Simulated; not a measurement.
# Charge state −1 of V_N-Sb_Al in AlN (F-43m)

How does the lattice of AlN (F-43m) respond to V_N-Sb_Al at charge −1, and which states lie at the filling edge? The model is a cell of 54 host atoms with 1 site emptied and Sb put on another atom's site.

Calculated with an electronic-structure code; plane-wave PAW DFT, r2SCAN; relaxation and single points of a defect supercell at fixed charge in a uniform background.

### 1. The starting structure

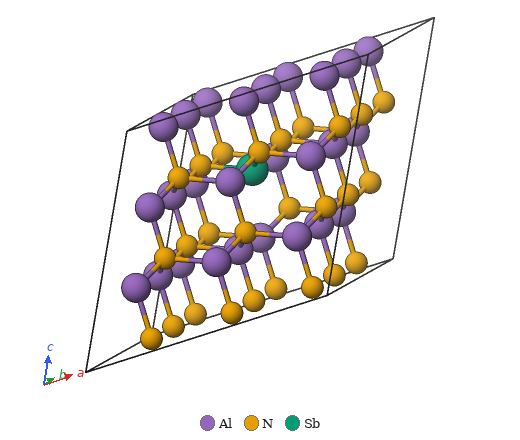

Start, viewed slightly off an axis; aluminium purple, nitrogen orange, antimony teal.

The cell holds 53 atoms: 26 Al, 26 N and 1 Sb. Cell: a = 9.269 Å, b = 9.269 Å, c = 9.269 Å, α = 60.0°, β = 60.0°, γ = 60.0°. It derives from AlN (space group F-43m). Nearest the centre at fractional (0.375, 0.375, 0.542): Sb28 at 0.95 Å, Al27 at 2.38 Å, Al32 at 2.38 Å, Al44 at 2.38 Å, N24 at 2.38 Å, N12 at 2.38 Å, N29 at 2.38 Å, N16 at 3.23 Å. The cell carries charge −1.

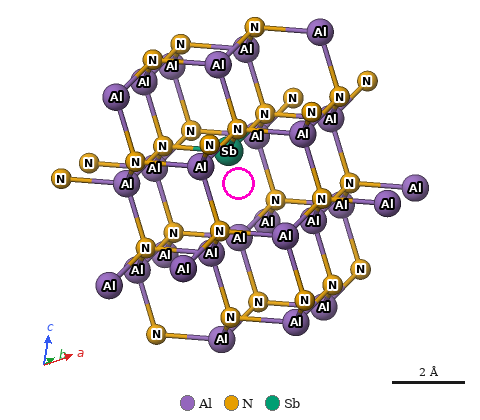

The atoms within 5 Å of the centre. A ring marks the centre wherever it is empty.

As a file:

```xyz
53
Lattice="0.0000 6.5542 6.5542 6.5542 0.0000 6.5542 6.5542 6.5542 0.0000" Properties=species:S:1:pos:R:3 pbc="T T T"
Al    0.0000    0.0000    0.0000
N     1.0924    1.0924    1.0924
Al    2.1847    2.1847    0.0000
N     3.2771    3.2771    1.0924
Al    4.3695    4.3695    0.0000
N     5.4618    5.4618    1.0924
Al    2.1847    0.0000    2.1847
N     3.2771    1.0924    3.2771
Al    4.3695    2.1847    2.1847
N     5.4618    3.2771    3.2771
Al    6.5542    4.3695    2.1847
N     7.6466    5.4618    3.2771
Al    4.3695    0.0000    4.3695
N     5.4618    1.0924    5.4618
Al    6.5542    2.1847    4.3695
N     7.6466    3.2771    5.4618
Al    8.7389    4.3695    4.3695
N     9.8313    5.4618    5.4618
Al    0.0000    2.1847    2.1847
N     1.0924    3.2771    3.2771
Al    2.1847    4.3695    2.1847
N     3.2771    5.4618    3.2771
Al    4.3695    6.5542    2.1847
N     5.4618    7.6466    3.2771
Al    2.1847    2.1847    4.3695
N     3.2771    3.2771    5.4618
Al    4.3695    4.3695    4.3695
Sb    6.5542    6.5542    4.3695
N     7.6466    7.6466    5.4618
Al    4.3695    2.1847    6.5542
N     5.4618    3.2771    7.6466
Al    6.5542    4.3695    6.5542
N     7.6466    5.4618    7.6466
Al    8.7389    6.5542    6.5542
N     9.8313    7.6466    7.6466
Al    0.0000    4.3695    4.3695
N     1.0924    5.4618    5.4618
Al    2.1847    6.5542    4.3695
N     3.2771    7.6466    5.4618
Al    4.3695    8.7389    4.3695
N     5.4618    9.8313    5.4618
Al    2.1847    4.3695    6.5542
N     3.2771    5.4618    7.6466
Al    4.3695    6.5542    6.5542
N     5.4618    7.6466    7.6466
Al    6.5542    8.7389    6.5542
N     7.6466    9.8313    7.6466
Al    4.3695    4.3695    8.7389
N     5.4618    5.4618    9.8313
Al    6.5542    6.5542    8.7389
N     7.6466    7.6466    9.8313
Al    8.7389    8.7389    8.7389
N     9.8313    9.8313    9.8313
```

Screening for the image-charge correction: ε∞ = 4.64, ε0 = 8.51, computed on the host (DFPT, PBEsol, on the r2SCAN cell), and a cell off the functional's own equilibrium shifts the ionic part.

The cell's shortest repeat is 9.3 Å.

### 2. Geometry, r2SCAN

Each atom starts 0.05 Å or so off its site in a random direction: a symmetric start keeps its symmetry, and would miss off-centre moves and Jahn–Teller distortions. Forces are taken at one point at (¼, ¼, ¼). The cell holds 1 electron more than the neutral one, with a uniform background that keeps it neutral on the whole.

File qm1.relax/input.yaml:

```yaml
crystal:
  lattice:
    - [0.0, 6.55418986, 6.55418986]
    - [6.55418986, 0.0, 6.55418986]
    - [6.55418986, 6.55418986, 0.0]
  atoms:
    - { symbol: Al, position: [0.0, 0.0, 0.0] }
    - { symbol: "N", position: [0.08333333, 0.08333333, 0.08333333] }
    - { symbol: Al, position: [0.0, 0.0, 0.33333333] }
    - { symbol: "N", position: [0.08333333, 0.08333333, 0.41666667] }
    - { symbol: Al, position: [0.0, 0.0, 0.66666667] }
    - { symbol: "N", position: [0.08333333, 0.08333333, 0.75] }
    - { symbol: Al, position: [0.0, 0.33333333, 0.0] }
    - { symbol: "N", position: [0.08333333, 0.41666667, 0.08333333] }
    - { symbol: Al, position: [0.0, 0.33333333, 0.33333333] }
    - { symbol: "N", position: [0.08333333, 0.41666667, 0.41666667] }
    - { symbol: Al, position: [0.0, 0.33333333, 0.66666667] }
    - { symbol: "N", position: [0.08333333, 0.41666667, 0.75] }
    - { symbol: Al, position: [0.0, 0.66666667, 0.0] }
    - { symbol: "N", position: [0.08333333, 0.75, 0.08333333] }
    - { symbol: Al, position: [0.0, 0.66666667, 0.33333333] }
    - { symbol: "N", position: [0.08333333, 0.75, 0.41666667] }
    - { symbol: Al, position: [0.0, 0.66666667, 0.66666667] }
    - { symbol: "N", position: [0.08333333, 0.75, 0.75] }
    - { symbol: Al, position: [0.33333333, 0.0, 0.0] }
    - { symbol: "N", position: [0.41666667, 0.08333333, 0.08333333] }
    - { symbol: Al, position: [0.33333333, 0.0, 0.33333333] }
    - { symbol: "N", position: [0.41666667, 0.08333333, 0.41666667] }
    - { symbol: Al, position: [0.33333333, 0.0, 0.66666667] }
    - { symbol: "N", position: [0.41666667, 0.08333333, 0.75] }
    - { symbol: Al, position: [0.33333333, 0.33333333, 0.0] }
    - { symbol: "N", position: [0.41666667, 0.41666667, 0.08333333] }
    - { symbol: Al, position: [0.33333333, 0.33333333, 0.33333333] }
    - { symbol: Sb, position: [0.33333333, 0.33333333, 0.66666667] }
    - { symbol: "N", position: [0.41666667, 0.41666667, 0.75] }
    - { symbol: Al, position: [0.33333333, 0.66666667, 0.0] }
    - { symbol: "N", position: [0.41666667, 0.75, 0.08333333] }
    - { symbol: Al, position: [0.33333333, 0.66666667, 0.33333333] }
    - { symbol: "N", position: [0.41666667, 0.75, 0.41666667] }
    - { symbol: Al, position: [0.33333333, 0.66666667, 0.66666667] }
    - { symbol: "N", position: [0.41666667, 0.75, 0.75] }
    - { symbol: Al, position: [0.66666667, 0.0, 0.0] }
    - { symbol: "N", position: [0.75, 0.08333333, 0.08333333] }
    - { symbol: Al, position: [0.66666667, 0.0, 0.33333333] }
    - { symbol: "N", position: [0.75, 0.08333333, 0.41666667] }
    - { symbol: Al, position: [0.66666667, 0.0, 0.66666667] }
    - { symbol: "N", position: [0.75, 0.08333333, 0.75] }
    - { symbol: Al, position: [0.66666667, 0.33333333, 0.0] }
    - { symbol: "N", position: [0.75, 0.41666667, 0.08333333] }
    - { symbol: Al, position: [0.66666667, 0.33333333, 0.33333333] }
    - { symbol: "N", position: [0.75, 0.41666667, 0.41666667] }
    - { symbol: Al, position: [0.66666667, 0.33333333, 0.66666667] }
    - { symbol: "N", position: [0.75, 0.41666667, 0.75] }
    - { symbol: Al, position: [0.66666667, 0.66666667, 0.0] }
    - { symbol: "N", position: [0.75, 0.75, 0.08333333] }
    - { symbol: Al, position: [0.66666667, 0.66666667, 0.33333333] }
    - { symbol: "N", position: [0.75, 0.75, 0.41666667] }
    - { symbol: Al, position: [0.66666667, 0.66666667, 0.66666667] }
    - { symbol: "N", position: [0.75, 0.75, 0.75] }
  host:
    repeats: [3, 3, 3]
    atoms:
      - { symbol: Al, position: [0.0, 0.0, 0.0] }
      - { symbol: "N", position: [0.25, 0.25, 0.25] }
total_charge: -1
basis:
  ecutwfc: 500
  xc_grid: 2
hamiltonian:
  xc: r2scan
  pseudopotentials: { kind: paw, paw: { folder: soft_1 } }
kpoints:
  mp_grid: { grid: [1, 1, 1], shift: [0.25, 0.25, 0.25] }
scf:
  occupations: { method: fixed }
  max_iter: 60
output:
  forces: true
  charged_corrections:
    epsilon: 4.64
    static_epsilon: 8.51
    defect_position: [0.375, 0.375, 0.541667]
relax:
  f_tol: 0.02
  max_steps: 80
  random_displacement: { amplitude: 0.05, seed: 7185 }
checkpoint:
  write: "../qm1.relax.run"
  compress: false
  write_wavefunctions: true
  write_every: 100000
```

Launch:

```
> dft run input.yaml --threads 4 --pin off --max-ram 7536MiB --backend cpu --events-out ev --progress --plain --runs-dir out
```

Numbers of over 12 decimals in the logs are rounded to 6 here.

What it wrote:

```text
[... repeated set-up lines and file paths are left out, and long positions are rounded to six places ...]
Engine: dft, x86_64-unknown-linux-gnu
Pseudopotentials: kind: paw
Pseudopotential: Al, paw, valence charge 3, recommended cutoff 500 eV (meta_gga), soft_1/Al.paw
Pseudopotential: N, paw, valence charge 5, recommended cutoff 500 eV (meta_gga), soft_1/N.paw
Pseudopotential: Sb, paw, valence charge 15, recommended cutoff 500 eV (meta_gga), soft_1/Sb.paw
Functional definition: r2SCAN
  parameter k0 = 0.174
  parameter k1 = 0.065
  parameter a1 = 4.9479
  exchange = r2scan_x(k0 = k0, k1 = k1, a1 = a1)
  correlation = r2scan_c
Crystal: 53 atoms, lattice volume = 563.102 Å³
Basis set: ecut = 500 eV, 14331 PW (Γ), exchange–correlation on 144×144×144 points (8 copies of the dense FFT grid, shifted against one another)
Bands: 165, of which v1, the nominal top of the filled ones, is band 112 counted from 1 (111 counted from 0)
Symmetry: 1 space group operations
k-points: 1
Non-local potential: Al, projectors of the file, l = 0: 2, l = 1: 2, l = 2: 1
Non-local potential: N, projectors of the file, l = 0: 2, l = 1: 2, l = 2: 1
Non-local potential: Sb, projectors of the file, l = 0: 2, l = 1: 2, l = 2: 2, l = 3: 1
PAW form: soft (Blöchl's): semilocal exchange-correlation on the pseudo side does not see the compensation charge
PAW frozen core: Al, regenerated for the run's functional (the file was generated under x = pbe(κ = 0.804, μ = 0.219515), c = pbe(β = 0.066725))
PAW frozen core: N, regenerated for the run's functional (the file was generated under x = pbe(κ = 0.804, μ = 0.219515), c = pbe(β = 0.066725))
PAW frozen core: Sb, regenerated for the run's functional (the file was generated under x = pbe(κ = 0.804, μ = 0.219515), c = pbe(β = 0.066725))
PAW one-centre angular grid: Al, 302 points (default); XC on 160 Gauss nodes
PAW one-centre angular grid: N, 302 points (default); XC on 160 Gauss nodes
PAW one-centre angular grid: Sb, 590 points (default); XC on 160 Gauss nodes
Initial density: superposition of atomic densities (chi_scale 0.1, normalization cell, long waves kept (reshape's long-wave potential 0.25 eV rms))
Initial wavefunctions: pseudopotential atomic-orbital guess
Functional: x = r2scan, c = r2scan; τ floored in thin density (d = 2e-4 eV/Å³)
SCF iter   1: F=—  HF=-30637.610638 eV  |F-HF|=—  |Δ(HF+E_count)|=         —  Δρ=1.27e-1  dr2=1.14e2  dr2_τ=1.38e1  ethr=3.10e-3  ⟨swp⟩=4.0  Hψ=563  notcnv=0  defer=51
preconditioner: auto → Resta (q_TF=auto, 2.340 Å⁻¹)  ε∞=3.3  [insulator: Δε(μ)=0.158 eV  Ē_g=14.991 eV  n_scr=112 (ndim 8)  ℏωp=22.9 eV  f_vac=0.000  ε∞_Penn≈3.3]
SCF iter   2: F=—  HF=-30610.983257 eV  |F-HF|=—  |Δ(HF+E_count)|=    2.66e1  Δρ=4.60e-2  dr2=8.41e0  dr2_τ=2.46e0  ethr=3.10e-3  ⟨swp⟩=4.0  Hψ=400  notcnv=0  defer=50
SCF iter   3: F=—  HF=-30613.165281 eV  |F-HF|=—  |Δ(HF+E_count)|=    2.18e0  Δρ=2.43e-2  dr2=2.72e0  dr2_τ=1.21e-1  ethr=3.10e-3  ⟨swp⟩=3.0  Hψ=285  notcnv=0  defer=51
SCF iter   4: F=—  HF=-30613.786936 eV  |F-HF|=—  |Δ(HF+E_count)|=   6.22e-1  Δρ=1.41e-2  dr2=2.35e0  dr2_τ=7.41e-2  ethr=1.21e-3  ⟨swp⟩=3.0  Hψ=232  notcnv=0  defer=51
SCF iter   5: F=—  HF=-30613.466986 eV  |F-HF|=—  |Δ(HF+E_count)|=   3.20e-1  Δρ=6.26e-3  dr2=4.74e-1  dr2_τ=5.05e-3  ethr=1.05e-3  ⟨swp⟩=4.0  Hψ=200  notcnv=0  defer=51
SCF iter   6: F=—  HF=-30613.414291 eV  |F-HF|=—  |Δ(HF+E_count)|=   5.27e-2  Δρ=4.80e-3  dr2=2.78e-1  dr2_τ=2.41e-3  ethr=2.11e-4  ⟨swp⟩=2.0  Hψ=175  notcnv=0  defer=51
SCF iter   7: F=—  HF=-30613.390079 eV  |F-HF|=—  |Δ(HF+E_count)|=   2.42e-2  Δρ=3.60e-3  dr2=2.15e-1  dr2_τ=2.41e-3  ethr=1.24e-4  ⟨swp⟩=2.0  Hψ=120  notcnv=0  defer=51
SCF iter   8: F=—  HF=-30613.426379 eV  |F-HF|=—  |Δ(HF+E_count)|=   3.63e-2  Δρ=1.00e-2  dr2=1.27e0  dr2_τ=9.47e-3  ethr=9.60e-5  ⟨swp⟩=2.0  Hψ=199  notcnv=0  defer=51  recentre
SCF iter   9: F=—  HF=-30613.382553 eV  |F-HF|=—  |Δ(HF+E_count)|=   4.38e-2  Δρ=1.86e-3  dr2=4.03e-2  dr2_τ=6.48e-4  ethr=9.60e-5  ⟨swp⟩=2.0  Hψ=120  notcnv=0  defer=51
SCF iter  10: F=—  HF=-30613.383796 eV  |F-HF|=—  |Δ(HF+E_count)|=   1.24e-3  Δρ=1.82e-3  dr2=4.00e-2  dr2_τ=1.78e-4  ethr=1.80e-5  ⟨swp⟩=2.0  Hψ=119  notcnv=0  defer=51
SCF iter  11: F=—  HF=-30613.381909 eV  |F-HF|=—  |Δ(HF+E_count)|=   1.89e-3  Δρ=1.35e-3  dr2=2.31e-2  dr2_τ=1.11e-4  ethr=1.79e-5  ⟨swp⟩=2.0  Hψ=118  notcnv=0  defer=51
SCF iter  12: F=—  HF=-30613.381549 eV  |F-HF|=—  |Δ(HF+E_count)|=   3.60e-4  Δρ=1.24e-3  dr2=1.94e-2  dr2_τ=1.13e-4  ethr=1.03e-5  ⟨swp⟩=1.0  Hψ=116  notcnv=0  defer=49
SCF iter  13: F=—  HF=-30613.380864 eV  |F-HF|=—  |Δ(HF+E_count)|=   6.85e-4  Δρ=1.07e-3  dr2=1.46e-2  dr2_τ=7.86e-5  ethr=8.65e-6  ⟨swp⟩=1.0  Hψ=116  notcnv=0  defer=49
SCF iter  14: F=—  HF=-30613.379984 eV  |F-HF|=—  |Δ(HF+E_count)|=   8.80e-4  Δρ=7.57e-4  dr2=6.87e-3  dr2_τ=5.47e-5  ethr=6.50e-6  ⟨swp⟩=2.0  Hψ=117  notcnv=0  defer=49
SCF iter  15: F=—  HF=-30613.379373 eV  |F-HF|=—  |Δ(HF+E_count)|=   6.11e-4  Δρ=5.97e-4  dr2=4.23e-3  dr2_τ=2.55e-5  ethr=3.07e-6  ⟨swp⟩=1.0  Hψ=165  notcnv=0  defer=49
SCF iter  16: F=—  HF=-30613.382751 eV  |F-HF|=—  |Δ(HF+E_count)|=   3.38e-3  Δρ=1.04e-2  dr2=1.39e0  dr2_τ=8.19e-3  ethr=1.89e-6  ⟨swp⟩=2.0  Hψ=225  notcnv=0  defer=51  recentre
[...]
relax step  16: F+E_penalty+E_count = -30618.99386935 eV  Δ(F+E_penalty+E_count) = -2.291e-1 eV  max|allowed force component| = 3.128e-1 eV/Å  Δτ_max = 0.0975 Å  (9 SCF iters, accepted)
relax step  17: F+E_penalty+E_count = -30619.02301879 eV  Δ(F+E_penalty+E_count) = -2.915e-2 eV  max|allowed force component| = 2.686e-1 eV/Å  Δτ_max = 0.0564 Å  (6 SCF iters, dr2 threshold 2.16e-5 eV, accepted)
relax step  18: F+E_penalty+E_count = -30619.02968278 eV  Δ(F+E_penalty+E_count) = -6.664e-3 eV  max|allowed force component| = 1.947e-1 eV/Å  Δτ_max = 0.0350 Å  (6 SCF iters, dr2 threshold 1.59e-5 eV, accepted)
relax step  19: F+E_penalty+E_count = -30619.03922266 eV  Δ(F+E_penalty+E_count) = -9.540e-3 eV  max|allowed force component| = 2.261e-2 eV/Å  Δτ_max = 0.0168 Å  (5 SCF iters, dr2 threshold 1.99e-5 eV, accepted)
relax step  20: F+E_penalty+E_count = -30619.03922400 eV  Δ(F+E_penalty+E_count) = -1.348e-6 eV  max|allowed force component| = 2.268e-2 eV/Å  Δτ_max = 0.0000 Å  (4 SCF iters, accepted)
[...]
relax step  21: F+E_penalty+E_count = -30619.03937365 eV  Δ(F+E_penalty+E_count) = -1.496e-4 eV  max|allowed force component| = 7.230e-3 eV/Å  Δτ_max = 0.0029 Å  (5 SCF iters, accepted)
NSCF: frozen V_eff on 1 k-points
the band table was solved once a step of the walk had ended and its energy, with any forces and stress, was formed, with the checks that follow a solve (934 applications of the Hamiltonian). They found nothing against the state; [...]
iter 1 solved again at ethr=4.24e-11 eV; its pass at ethr=3.10e-3 eV (dr2=9.51e-8 eV) is discarded
SCF iter   1: F=—  HF=-30619.039374 eV  |F-HF|=—  |Δ(HF+E_count)|=         —  Δρ=4.35e-6  dr2=9.50e-8  dr2_τ=8.72e-9  ethr=4.24e-11  ⟨swp⟩=1.0  Hψ=459  notcnv=0
SCF iter   2: F=-30619.039374 eV  HF=-30619.039374 eV  |F-HF|=8.75e-9  |Δ(HF+E_count)|=   1.51e-8  Δρ=2.56e-6  dr2=3.28e-8  dr2_τ=1.52e-9  ethr=4.24e-11  ⟨swp⟩=4.0  Hψ=394  notcnv=0
SCF 22 converged in 2 iterations: F = -30619.039374 eV  dr2 = 3.28e-8
NSCF: frozen V_eff on 1 k-points
the band table was solved once a step of the walk had ended and its energy, with any forces and stress, was formed, with the checks that follow a solve (640 applications of the Hamiltonian). They found nothing against the state; [...]
SCF converged after 2 iterations
Free energy (F): -30619.039374 eV
Harris-Foulkes:  -30619.039374 eV  (|F-HF|=8.75e-9)
Internal energy: -30619.039374 eV  (E = F + TS)
E sigma→0 (E₀):  -30619.039374 eV
Fermi energy:    9.649823 eV
--- Per-component energies (eV) ---
  E_band       = 186.472402
  E_kinetic    = 4298.292322
  E_local      = -7242.131603  (includes V_loc(G=0)·N_el)
  E_nonlocal   = 1532.215219
  E_hartree    = 2811.938650
  E_xc         = -2605.573185
  E_vxc        = -3175.405720  (∫ρ·V_xc dr)
  E_paw        = -20304.197210  (= ΣΔE_a)
  E_vpaw       = -1019.878355  (= ΣTr[D̂ρ^β])
  E_aug_tail   = -0.000022  (compensation charges beyond the density's cutoff)
  E_vtau       = 169.503098  (kinetic-family band-sum trace: ∫τ·v_τ [+ j·A + Jᵃ·Aᵃ] dr)
  E_ewald      = -9107.758107
  E_core_change = -1.825438  (= ΣΔE_core)
  E_smearing   = -0.000000  (= −TS)
  E_closure    = -0.000000  (closes the sum)
  E_deformation_potential = -17.366223  (in the stress; not in F)
  Σ components = -30619.039374   (vs F -30619.039374, Δ=0.00e0)
--- Forces (eV/Å), atoms counted from 1 ---
  atom   1  Al     0.00197926     0.00077120     0.00205682
  atom   2  N     -0.00037339     0.00053577    -0.00048109
  [... 9 atoms left out ...]
  atom  12  N     -0.00485810    -0.00413352     0.00364881
  [... 11 atoms left out ...]
  atom  24  N      0.00074636    -0.00715794     0.00528265
  [... 2 atoms left out ...]
  atom  27  Al     0.00504939     0.00409881    -0.00025900
  atom  28  Sb     0.00321860     0.00102360     0.00145898
  atom  29  N     -0.00075061    -0.00113484     0.00720462
  [... 2 atoms left out ...]
  atom  32  Al     0.00319660    -0.00118775    -0.00124512
  atom  33  N     -0.00180709    -0.00031087    -0.00550386
  atom  34  Al    -0.00594570     0.00457989    -0.00337624
  [... 9 atoms left out ...]
  atom  44  Al     0.00211441     0.00498173    -0.00204500
  [... 1 atom left out ...]
  atom  46  Al     0.00366302    -0.00565538    -0.00233538
  [... 7 atoms left out ...]
  max |Σ_I F_I| component: 2.42e-3 eV/Å
--- Charged-cell corrections in eV (Makov–Payne, q = -1.000 e, ε = 8.510) ---
  F (periodic)     = -30619.039374  (uncorrected; the corrections below are reported, never added to it)
  E_corr1          = +0.295917  (monopole, q²α_M/2εL)
  F Makov-Payne    = -30618.743457  (F + E_corr1; no measured alignment; for a localised charge, not one spread in a band: unchecked)
  no potential alignment in this run, which stands beside a crystal: run the host's input off dft write-host-input, and read the two finished runs by dft place-levels (neither reads a slab, a wire or a sheet, whose cell leaves a vacuum)
--- Band table (eV) ---
  k-point 0: bands = ["-19.9113", "-19.8829", "-19.8636", "-19.7272", [... 157 left out ...] "18.4005", "18.4773", "18.5905", "18.7550"]
--- Relaxed structure (21 steps of the walk, 18 accepted, 0 SCFs on fresh bases) ---
  F+E_penalty+E_count = -30619.03937365 eV   max|allowed force component| = 7.230e-3 eV/Å
  atoms:
    - { symbol: Al, position: [1.9938855830009343e-5, 0.000692, -0.001679] }
    - { symbol: N, position: [0.083752, 0.084427, 0.081467] }
    [... 9 atoms left out ...]
    - { symbol: N, position: [0.064471, 0.422411, 0.756553] }
    [... 11 atoms left out ...]
    - { symbol: N, position: [0.421778, 0.064931, 0.756659] }
    [... 2 atoms left out ...]
    - { symbol: Al, position: [0.320222, 0.320933, 0.342576] }
    - { symbol: Sb, position: [0.370785, 0.371499, 0.561656] }
    - { symbol: N, position: [0.422368, 0.423068, 0.757467] }
    [... 2 atoms left out ...]
    - { symbol: Al, position: [0.318527, 0.685986, 0.344546] }
    - { symbol: N, position: [0.419357, 0.759700, 0.416190] }
    - { symbol: Al, position: [0.333335, 0.666449, 0.667717] }
    [... 9 atoms left out ...]
    - { symbol: Al, position: [0.685312, 0.319229, 0.344512] }
    [... 1 atom left out ...]
    - { symbol: Al, position: [0.665747, 0.334010, 0.667736] }
    [... 7 atoms left out ...]
```

The job ended after 2.2 min (4 threads of Intel Xeon Platinum 8223CL at 3.00GHz (Skylake/Cascade Lake), shared host; peak memory 1.3 GiB).

[end of part 1 of 2]

[Logs are printed without paths, hosts, clocks, repeated set-up lines and the standing remarks that a program may print on its own settings, such as how far it seeks lower states.]

[Hosts, paths, dates, database ids (printed as entryN), source tags and the programs' standing remarks are cut or masked in the printed files.]

[A defect's name tells the site on which it was built; relaxed atoms can leave that site.]

[For some hosts the program warned that the k-mesh of the response run may be too coarse for force constants and the static dielectric constant; such warnings are not shown here.]
